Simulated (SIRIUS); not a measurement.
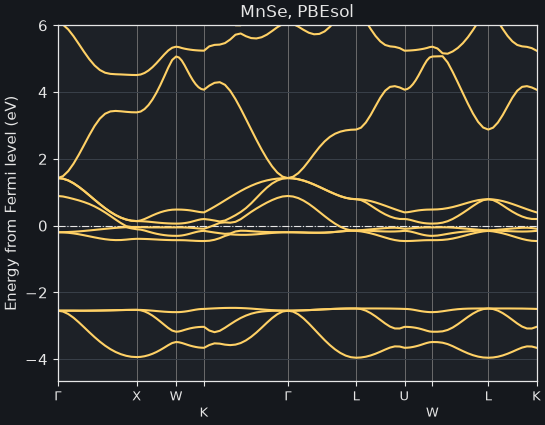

Band structure. Energies are counted from the Fermi level. The path runs straight from each named point to the next.

System: zincblende MnSe, space group F-43m (No. 216), 2 atoms in the primitive cell, cell stretched; cubic a = 6.269 Å.

SIRIUS 7.12.0; PBEsol, all-electron FP-LAPW, no spin polarisation, no spin-orbit coupling, 8×8×8 k mesh, Gaussian smearing of 0.05 eV.

### Is there a gap at the Fermi level?

A metal: 1 band crosses the Fermi level along this path.

### Which levels at Γ lie nearest to the Fermi level?

At Γ the nearest levels lie 0.20 eV below and 0.89 eV above the Fermi level.

An odd number of electrons without spin polarisation forces a metal; a magnetic or distorted state may lie lower. The run has no spin polarisation, though such a crystal can be magnetic. Spin-orbit coupling is left out, which matters for Se. Semilocal functionals can close the gap of such a compound with an open d shell, so a metal here doesn't prove that the real material is one. Bands are joined in order of energy, so crossings between the computed points show as kinks or gaps.

Run time: the PBEsol band structure behind this (2 atoms in its input) took 60 s of wall time on one thread of AMD EPYC 9R45 (Zen 5). The host was shared, so the time is rough.
